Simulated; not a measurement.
## Moving the knobs of a GW run on Si3N4 (P6_3/m)

Aim: change settings of a G0W0 run on Si3N4 (P6_3/m) and see what moves.

Main program and level: unnamed code; G0W0 on PBE, plane waves, PAW; PAW set soft_1.

## Step 1: Starting point

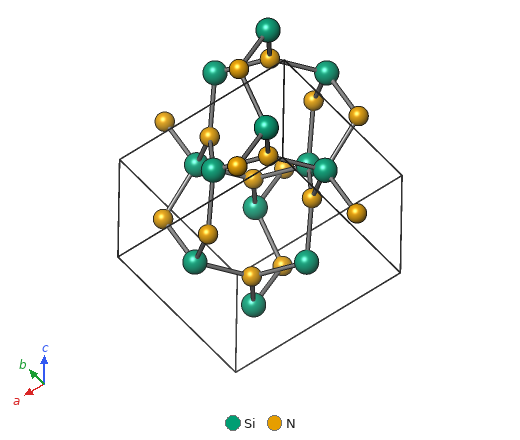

Start, viewed from a free direction; silicon teal, nitrogen orange. 1×1×2 cells are drawn.

As a file:

```
Si N
1.0
     7.60440    0.00000    0.00000
    -3.80220    6.58560    0.00000
     0.00000    0.00000    2.90630
Si N
6 8
Direct
  0.76848 0.17456 0.25000
  0.59392 0.76848 0.75000
  0.82544 0.59392 0.25000
  0.23152 0.82544 0.75000
  0.40608 0.23152 0.25000
  0.17456 0.40608 0.75000
  0.03050 0.33024 0.25000
  0.70026 0.03050 0.75000
  0.66976 0.70026 0.25000
  0.96950 0.66976 0.75000
  0.29974 0.96950 0.25000
  0.33024 0.29974 0.75000
  0.66667 0.33333 0.25000
  0.33333 0.66667 0.75000
```

The cell and positions come from the Crystallography Open Database and are kept as given unless a step says otherwise.

## Step 2: The base run: 3×3×4 mesh, 330 empty bands, screening to 100 eV, PAW set soft_1 files

Now the one-shot GW correction: screening in the RPA, then the self-energy of the levels asked for. This step takes PAW set soft_1 files.

Contents of input.yaml:

```yaml
crystal:
  lattice:
    - [7.6044, 0.0, 0.0]
    - [-3.8022, 6.5856035805, 0.0]
    - [0.0, 0.0, 2.9063]
  atoms:
    - { symbol: Si, position: [0.768477, 0.174557, 0.25] }
    - { symbol: Si, position: [0.59392, 0.768477, 0.75] }
    - { symbol: Si, position: [0.825443, 0.59392, 0.25] }
    - { symbol: Si, position: [0.231523, 0.825443, 0.75] }
    - { symbol: Si, position: [0.40608, 0.231523, 0.25] }
    - { symbol: Si, position: [0.174557, 0.40608, 0.75] }
    - { symbol: "N", position: [0.0305, 0.33024, 0.25] }
    - { symbol: "N", position: [0.70026, 0.0305, 0.75] }
    - { symbol: "N", position: [0.66976, 0.70026, 0.25] }
    - { symbol: "N", position: [0.9695, 0.66976, 0.75] }
    - { symbol: "N", position: [0.29974, 0.9695, 0.25] }
    - { symbol: "N", position: [0.33024, 0.29974, 0.75] }
    - { symbol: "N", position: [0.6666666667, 0.3333333333, 0.25] }
    - { symbol: "N", position: [0.3333333333, 0.6666666667, 0.75] }
kpoints:
  mp_grid: { grid: [3, 3, 4] }
hamiltonian:
  xc: pbe
  pseudopotentials: { kind: paw, paw: { folder: soft_1 } }
scf:
  occupations: { method: fixed }
gw:
  n_empty_bands: 330
  ecut_chi: 100
  qp_bands: [v4, c4]
  qp_kpoints: band_edges
  screening: { model: contour_deformation }
```

Started as:

```bash
$ dft run input.yaml --threads 3 --pin off --max-ram 92160MiB --backend cuda --events-out ev --progress --plain --runs-dir out --devices 1 --max-vram 13GiB
```

Numbers of over 12 decimals in the logs are rounded to 6 here.

The program printed:

```text
GPUs: using 1 of 1 available (devices: 1).
Engine: dft, x86_64-unknown-linux-gnu
Pseudopotentials: kind: paw
Pseudopotential: Si, paw, valence charge 4, recommended cutoff 420 eV (normal), soft_1/Si.paw
Pseudopotential: N, paw, valence charge 5, recommended cutoff 420 eV (normal), soft_1/N.paw
Functional definition: PBE
  parameter kappa = 0.804
  parameter beta = 0.066725
  exchange = pbe_x(kappa = kappa, mu = beta*pi^2/3)
  correlation = pbe_c(beta = beta)
device memory: the entry about to start is reckoned to put 2.4 GiB on a device that reports 46.1 GiB free (of which the cap on the GPU budget leaves the run 13.0 GiB)
GPU FFT provider: cuFFT
GPU libraries: cuBLAS 13.8.2, cuFFT 12.4.0, cuSOLVER 12.3.4
Crystal: 14 atoms, lattice volume = 145.546 Å³
Basis set: ecut = 420 eV, 2823 PW (Γ)
Bands: 46, of which v1, the nominal top of the filled ones, is band 32 counted from 1 (31 counted from 0)
Symmetry: 12 space group operations
Space group: P63/m (ITA 176), of the structure as read, at distance tolerance 5.3e-5 Å
k-points: 9 of 36
Non-local potential: Si, projectors of the file, l = 0: 2, l = 1: 2, l = 2: 1
Non-local potential: N, projectors of the file, l = 0: 2, l = 1: 2, l = 2: 1
PAW form: soft (Blöchl's): semilocal exchange-correlation on the pseudo side does not see the compensation charge
PAW one-centre angular grid: Si, 110 points (default); XC on 64 Gauss nodes
PAW one-centre angular grid: N, 110 points (default); XC on 64 Gauss nodes
Initial density: superposition of atomic densities (chi_scale 0.1, normalization cell, long waves kept (reshape's long-wave potential 0.02 eV rms))
Initial wavefunctions: pseudopotential atomic-orbital guess
GPU buffer pool allocated for 58320 grid points (all kernels)
GPU transforms: local potential and band sums: pruned to the plane-wave sphere, on 54×54×20
Functional: x = pbe(κ = 0.804, μ = 0.219515), c = pbe(β = 0.066725)
SCF iter   1: F=—  HF=-6913.295268 eV  |F-HF|=—  |Δ(HF+E_count)|=         —  Δρ=1.57e-1  dr2=3.74e1  ethr=3.10e-3  ⟨swp⟩=5.0  Hψ=1621  notcnv=0  defer=98
preconditioner: auto → Resta (q_TF=auto, 2.379 Å⁻¹)  ε∞=3.5  [insulator: Δε(μ)=6.053 eV  Ē_g=15.568 eV  n_scr=32 (ndim 8)  ℏωp=24.6 eV  f_vac=0.009  ε∞_Penn≈3.5]
SCF iter   2: F=—  HF=-6901.987923 eV  |F-HF|=—  |Δ(HF+E_count)|=    1.13e1  Δρ=4.97e-2  dr2=2.09e0  ethr=3.10e-3  ⟨swp⟩=3.6  Hψ=1110  notcnv=0  defer=94
SCF iter   3: F=—  HF=-6901.729278 eV  |F-HF|=—  |Δ(HF+E_count)|=   2.59e-1  Δρ=2.50e-2  dr2=5.07e-1  ethr=3.10e-3  ⟨swp⟩=1.0  Hψ=457  notcnv=0  defer=84
SCF iter   4: F=—  HF=-6901.713723 eV  |F-HF|=—  |Δ(HF+E_count)|=   1.56e-2  Δρ=2.19e-3  dr2=8.48e-3  ethr=7.92e-4  ⟨swp⟩=2.1  Hψ=396  notcnv=0  defer=104
[...]
E_xc         = -828.776731
  E_vxc        = -908.733567  (∫ρ·V_xc dr)
  E_paw        = -4099.010523  (= ΣΔE_a)
  E_vpaw       = -177.496320  (= ΣTr[D̂ρ^β])
  E_aug_tail   = 0.007446  (compensation charges beyond the density's cutoff)
  E_ewald      = -2404.952369
  E_smearing   = -0.000000  (= −TS)
  E_closure    = 0.000000  (closes the sum)
  Σ components = -6901.721101   (vs F -6901.721101, Δ=0.00e0)
--- Band table (eV; the first three rows and the last of 9) ---
  k-point 0: bands = [... 28 lower, 7.0100, 7.8383, 7.8965, 8.1033, 12.6213, 13.0378, 13.1921, 13.1921, ... 10 higher]
  k-point 1: bands = [... 28 lower, 6.7188, 6.9718, 6.9718, 8.2269, 13.9994, 13.9994, 14.8659, 15.0404, ... 10 higher]
  k-point 2: bands = [... 28 lower, 6.6665, 6.6665, 6.9516, 6.9516, 13.0170, 13.0170, 13.0170, 13.0170, ... 10 higher]
  k-point 8: bands = [... 28 lower, 6.8897, 6.8897, 7.1799, 7.1799, 13.3302, 13.3302, 14.1461, 14.1461, ... 10 higher]
--- G₀W₀: contour deformation, 5 samples at zero and on the imaginary axis and 1 off it, 36 q-points, 330 empty bands' worth ---
  eigenvalues of the whole cell's RPA ε∞ on this k-mesh (on a slab, of 1 + 4πα/V) = 4.0224, 4.0224, 4.2991; static W/v taken at q = 0 is 0.238703
  bands read: the sum over 362 bands ends inside a degenerate multiplet in 1 slot, whose members it reads at an even weight; the widest, k=7: bands 362 to 363 (counted from 1) at 1/2 each
  gw.qp_kpoints: band_edges: 8 of 9 stored k-points solved, in 1 pass; an edge of the gap read off the rows below is read off those points alone
    valence top: of the k-points left out ik 7 came nearest to being solved in a further pass, in band 32 (counted from 1, as in the quasiparticle table): it holds the edge there only if its correction is more favourable than any solved in that band by at least 0.789 eV; those differ by 0.208 eV
    conduction bottom: of the k-points left out ik 7 came nearest to being solved in a further pass, in band 33 (counted from 1, as in the quasiparticle table): it holds the edge there only if its correction is more favourable than any solved in that band by at least 0.862 eV; those differ by 0.184 eV
    ik  band        ε_KS         Σx   Σc(E_QP)       V_xc       Z   E_QP_lin       E_QP  E_QP is
     0    29      7.0100   -21.5623     3.3717   -17.4010  0.7958     6.2153     6.2204  root
     0    30      7.8383   -21.6516     3.4923   -17.4036  0.7916     7.0777     7.0825  root
     0    31      7.8965   -21.7688     3.3618   -17.6903  0.7929     7.1757     7.1798  root
     0    32      8.1033   -21.8963     3.4907   -17.6882  0.7923     7.3817     7.3859  root
     0    33     12.6213    -7.1588    -4.4140   -12.4840  0.8340    13.5380    13.5325  root
     0    34     13.0378    -8.5278    -4.0934   -13.4080  0.8308    13.8285    13.8245  root
     0    35     13.1921    -8.1400    -4.4319   -13.5837  0.8272    14.2111    14.2039  root
     0    36     13.1921    -8.1400    -4.4319   -13.5837  0.8272    14.2111    14.2039  root
[...]
8    33     13.3302    -7.9342    -4.3906   -13.2611  0.8291    14.2725    14.2666  root
     8    34     13.3302    -7.9342    -4.3906   -13.2611  0.8291    14.2725    14.2666  root
     8    35     14.1461    -6.9042    -4.3728   -12.1180  0.8305    14.9920    14.9870  root
     8    36     14.1461    -6.9042    -4.3728   -12.1180  0.8305    14.9920    14.9870  root
[key lines of the parts left out:]
SCF converged after 9 iterations
Free energy (F): -6901.721101 eV
Fermi energy:    8.226900 eV
```

The job ended after 17 s (1 × NVIDIA H100 80GB HBM3 (shared by 6 runs) with 3 threads of AMD EPYC 7R13 (Zen 3), shared host; peak memory 1.3 GiB; 23 s of CPU time).

This step gave:

* bands summed: 362
* RPA ε∞ on this mesh (eigenvalues): 4.022, 4.022, 4.299
* plane waves in the screening matrix: 341
* q-points in the mesh: 36
* G0W0 gap on the mesh: 5.982 eV
* k of the valence top: 0, 0, 0.25
* k of the conduction bottom: 0, 0, 0
* starting gap on the mesh: 4.394 eV
* Z at the valence top: 0.7944
* Z at the conduction bottom: 0.8340
* least direct G0W0 gap on the computed points: 6.147 eV

The gap on the mesh goes from 4.39 eV to 5.98 eV, a correction of +1.59 eV. Between the two edge states, bare exchange in place of the xc potential would open the gap by 9.35 eV, and correlation takes back 7.76 eV.

## Step 3: Variant: potentials

Other atomic data (norm-conserving) test the pseudisation: the cutoff goes from 420 to 1240 eV, with the same valence electrons.

This step: G0W0 on PBE, plane waves, norm-conserving pseudopotentials.

input.yaml, as its differences from that of step 2:

```diff
@@ -24,3 +24,3 @@
   xc: pbe
-  pseudopotentials: { kind: paw, paw: { folder: soft_1 } }
+  pseudopotentials: { kind: nc }
 scf:
```

The program printed:

```text
GPUs: using 1 of 1 available (devices: 1).
[...]
GPU FFT provider: cuFFT
GPU libraries: cuBLAS 13.8.2, cuFFT 12.4.0, cuSOLVER 12.3.4
Crystal: 14 atoms, lattice volume = 145.546 Å³
Basis set: ecut = 1240 eV, 14549 PW (Γ)
Bands: 46, of which v1, the nominal top of the filled ones, is band 32 counted from 1 (31 counted from 0)
[... 1 set-up line as in the run before ...]
[...]
k-points: 9 of 36
[...]
GPU buffer pool allocated for 291600 grid points (all kernels)
[...]
SCF iter   1: F=—  HF=-3073.440041 eV  |F-HF|=—  |Δ(HF+E_count)|=         —  Δρ=1.64e-1  dr2=3.90e1  ethr=3.10e-3  ⟨swp⟩=5.2  Hψ=1721  notcnv=0  defer=96
[...]
SCF iter   9: F=-3061.707941 eV  HF=-3061.707941 eV  |F-HF|=1.51e-8  |Δ(HF+E_count)|=   8.39e-7  Δρ=2.31e-6  dr2=8.01e-9  ethr=1.56e-10  ⟨swp⟩=16.6  Hψ=2439  notcnv=0
SCF 1 converged in 9 iterations: F = -3061.707941 eV  dr2 = 8.01e-9
[...]
0    29      7.0214   -21.5584     3.3706   -17.3940  0.7957     6.2223     6.2275  root
     0    30      7.8508   -21.6430     3.4917   -17.3910  0.7915     7.0858     7.0906  root
     0    31      7.9087   -21.7629     3.3616   -17.6795  0.7928     7.1827     7.1869  root
     0    32      8.1165   -21.8884     3.4902   -17.6756  0.7922     7.3897     7.3940  root
     0    33     12.6152    -7.1546    -4.4176   -12.4898  0.8339    13.5383    13.5327  root
     0    34     13.0533    -8.4969    -4.0941   -13.3798  0.8308    13.8461    13.8421  root
     0    35     13.1898    -8.1359    -4.4351   -13.5872  0.8271    14.2131    14.2059  root
     0    36     13.1898    -8.1359    -4.4351   -13.5872  0.8271    14.2131    14.2059  root
[...]
8    33     13.3309    -7.9278    -4.3939   -13.2625  0.8290    14.2777    14.2717  root
     8    34     13.3309    -7.9278    -4.3939   -13.2625  0.8290    14.2777    14.2717  root
     8    35     14.1468    -6.9026    -4.3775   -12.1232  0.8304    14.9949    14.9898  root
     8    36     14.1468    -6.9026    -4.3775   -12.1232  0.8304    14.9949    14.9898  root
[key lines of the parts left out:]
SCF converged after 9 iterations
Free energy (F): -3061.707941 eV
Fermi energy:    8.240491 eV
```

The job ended after 48 s (1 × NVIDIA H100 80GB HBM3 (shared by 6 runs) with 3 threads; peak memory 2.2 GiB).

The G0W0 gap on the mesh is 5.974 eV.

Against the base:

```csv
setting,base,variant
files,PAW set soft_1,norm-conserving
```

```csv
quantity,variant,base
starting gap on the mesh,4.375,4.394
G0W0 gap on the mesh,5.974,5.982
least direct G0W0 gap on the computed points,6.139,6.147
Z at the valence top,0.794,0.794
Z at the conduction bottom,0.834,0.834
```

## Step 4: Variant: potentials

This step: G0W0 on PBE, plane waves, PAW.

input.yaml, as its differences from that of step 3:

```diff
@@ -24,3 +24,3 @@
   xc: pbe
-  pseudopotentials: { kind: nc }
+  pseudopotentials: { kind: paw, source: dft }
 scf:
```

The program printed:

```text
GPUs: using 1 of 1 available (devices: 1).
[...]
GPU FFT provider: cuFFT
GPU libraries: cuBLAS 13.8.2, cuFFT 12.4.0, cuSOLVER 12.3.4
Crystal: 14 atoms, lattice volume = 145.546 Å³
Basis set: ecut = 870 eV, 8425 PW (Γ)
Bands: 46, of which v1, the nominal top of the filled ones, is band 32 counted from 1 (31 counted from 0)
[... 1 set-up line as in the run before ...]
[...]
k-points: 9 of 36
[...]
GPU buffer pool allocated for 168750 grid points (all kernels)
[...]
SCF iter   1: F=—  HF=-6912.448712 eV  |F-HF|=—  |Δ(HF+E_count)|=         —  Δρ=1.65e-1  dr2=3.93e1  ethr=3.10e-3  ⟨swp⟩=6.1  Hψ=1906  notcnv=0  defer=96
[...]
SCF iter   9: F=-6901.190708 eV  HF=-6901.190708 eV  |F-HF|=1.60e-8  |Δ(HF+E_count)|=   1.78e-6  Δρ=3.40e-6  dr2=1.59e-8  ethr=1.56e-10  ⟨swp⟩=16.8  Hψ=2780  notcnv=0
SCF 1 converged in 9 iterations: F = -6901.190708 eV  dr2 = 1.59e-8
[...]
0    29      7.0159   -21.5135     3.3654   -17.3753  0.7957     6.2383     6.2432  root
     0    30      7.8470   -21.6136     3.4863   -17.3818  0.7915     7.0968     7.1014  root
     0    31      7.9050   -21.7524     3.3588   -17.6769  0.7928     7.1842     7.1883  root
     0    32      8.1119   -21.8529     3.4848   -17.6639  0.7922     7.4038     7.4078  root
     0    33     12.6232    -7.0486    -4.4338   -12.4276  0.8337    13.5745    13.5685  root
     0    34     13.0547    -8.4764    -4.0972   -13.3600  0.8308    13.8450    13.8410  root
     0    35     13.1968    -8.0408    -4.4514   -13.5284  0.8269    14.2405    14.2330  root
     0    36     13.1968    -8.0408    -4.4514   -13.5284  0.8269    14.2405    14.2330  root
[...]
8    33     13.3364    -7.8175    -4.4115   -13.2031  0.8288    14.3170    14.3105  root
     8    34     13.3364    -7.8175    -4.4115   -13.2031  0.8288    14.3170    14.3105  root
     8    35     14.1531    -6.7747    -4.3953   -12.0591  0.8302    15.0478    15.0422  root
     8    36     14.1531    -6.7747    -4.3953   -12.0591  0.8302    15.0478    15.0422  root
[key lines of the parts left out:]
SCF converged after 9 iterations
Free energy (F): -6901.190708 eV
Fermi energy:    8.235378 eV
```

Run time: 28 s. Hardware: 1 × NVIDIA H100 80GB HBM3 (shared by 6 runs) with 3 threads; peak memory 1.8 GiB; 43 s of CPU time.

The G0W0 gap on the mesh is 6.007 eV.

Against the base:

```csv
setting,base,variant
files,PAW set soft_1,hard PAW
```

```csv
quantity,variant,base
starting gap on the mesh,4.388,4.394
G0W0 gap on the mesh,6.007,5.982
least direct G0W0 gap on the computed points,6.161,6.147
Z at the valence top,0.794,0.794
Z at the conduction bottom,0.834,0.834
```

## Step 5: Variant: frequency model

A plasmon pole stands in for the full frequency dependence of the screening; this run shows what that costs in accuracy.

This step: G0W0 on PBE, plane waves, PAW; PAW set soft_1.

input.yaml, as its differences from that of step 4:

```diff
@@ -24,3 +24,3 @@
   xc: pbe
-  pseudopotentials: { kind: paw, source: dft }
+  pseudopotentials: { kind: paw, paw: { folder: soft_1 } }
 scf:
@@ -32,2 +32,2 @@
   qp_kpoints: band_edges
-  screening: { model: contour_deformation }
+  screening: { model: godby_needs }
```

The program printed:

```text
GPUs: using 1 of 1 available (devices: 1).
[...]
GPU FFT provider: cuFFT
GPU libraries: cuBLAS 13.8.2, cuFFT 12.4.0, cuSOLVER 12.3.4
Crystal: 14 atoms, lattice volume = 145.546 Å³
Basis set: ecut = 420 eV, 2823 PW (Γ)
Bands: 46, of which v1, the nominal top of the filled ones, is band 32 counted from 1 (31 counted from 0)
[... 1 set-up line as in the run before ...]
[...]
k-points: 9 of 36
[...]
GPU buffer pool allocated for 58320 grid points (all kernels)
[...]
SCF iter   1: F=—  HF=-6913.295268 eV  |F-HF|=—  |Δ(HF+E_count)|=         —  Δρ=1.57e-1  dr2=3.74e1  ethr=3.10e-3  ⟨swp⟩=5.0  Hψ=1621  notcnv=0  defer=98
[...]
SCF iter   9: F=-6901.721101 eV  HF=-6901.721101 eV  |F-HF|=2.17e-8  |Δ(HF+E_count)|=   1.59e-6  Δρ=2.76e-6  dr2=1.00e-8  ethr=1.56e-10  ⟨swp⟩=15.8  Hψ=2430  notcnv=0
SCF 1 converged in 9 iterations: F = -6901.721101 eV  dr2 = 1.00e-8
[...]
0    29      7.0100   -21.5623     3.4036   -17.4010  0.8042     6.2494     6.2523  root
     0    30      7.8383   -21.6516     3.5235   -17.4036  0.8005     7.1114     7.1137  root
     0    31      7.8965   -21.7688     3.3962   -17.6903  0.8006     7.2117     7.2142  root
     0    32      8.1033   -21.8963     3.5260   -17.6882  0.8007     7.4187     7.4212  root
     0    33     12.6213    -7.1588    -4.3946   -12.4840  0.8396    13.5559    13.5518  root
     0    34     13.0378    -8.5278    -4.0874   -13.4080  0.8358    13.8335    13.8306  root
     0    35     13.1921    -8.1400    -4.4079   -13.5837  0.8334    14.2332    14.2279  root
     0    36     13.1921    -8.1400    -4.4079   -13.5837  0.8334    14.2332    14.2279  root
[...]
8    33     13.3302    -7.9342    -4.3699   -13.2611  0.8350    14.2914    14.2872  root
     8    34     13.3302    -7.9342    -4.3699   -13.2611  0.8350    14.2914    14.2872  root
     8    35     14.1461    -6.9042    -4.3513   -12.1180  0.8371    15.0120    15.0085  root
     8    36     14.1461    -6.9042    -4.3513   -12.1180  0.8371    15.0120    15.0085  root
[key lines of the parts left out:]
SCF converged after 9 iterations
Free energy (F): -6901.721101 eV
Fermi energy:    8.226900 eV
```

The job ended after 25 s (1 × NVIDIA H100 80GB HBM3 (shared by 6 runs) with 3 threads; peak memory 1.8 GiB; 49 s of CPU time).

The G0W0 gap on the mesh is 5.964 eV.

Against the base:

```csv
setting,base,variant
frequency model,contour deformation,plasmon pole
```

```csv
quantity,variant,base
starting gap on the mesh,4.394,4.394
G0W0 gap on the mesh,5.964,5.982
least direct G0W0 gap on the computed points,6.131,6.147
Z at the valence top,0.802,0.794
Z at the conduction bottom,0.840,0.834
```

## Step 6: What came out

| Property | Result |
| --- | --- |
| base | 5.98 eV, 17 s |
| potentials | 5.97 eV, 48 s |
| potentials | 6.01 eV, 28 s |
| frequency model | 5.96 eV, 25 s |

What this shows: Potentials: the gap moves by −0.01 eV and the time by a factor of 2.9 (the plane-wave cutoff goes from 420 to 1240 eV). Potentials: the gap moves by +0.03 eV (the plane-wave cutoff goes from 420 to 870 eV). Frequency model: the gap moves by −0.02 eV. All runs here use a coarse mesh and modest cutoffs; they test settings and are not final values. The 3×3×4 mesh is coarse for this cell (its supercell is 12 Å along the shortest edge). The RPA ε∞ on it, from the PBE start, is 4.02 and 4.30; such meshes misread the long-range screening, most where the gap is narrow.

[Paths, hosts, dates, memory and timing lines, banners, echoed tables and standing remarks are left out of the program output.]

[Logs are printed without paths, hosts, clocks, repeated set-up lines and the standing remarks that a program may print on its own settings, such as how far it seeks lower states.]

[Runs of the session that timed out or met a known fault of the program may be left out.]

[Cells called generated may have been cut or substituted from an entry of the Crystallography Open Database or the Materials Project.]

[Hosts, paths, dates, database ids (printed as entryN), source tags and the programs' standing remarks are cut or masked in the printed files.]
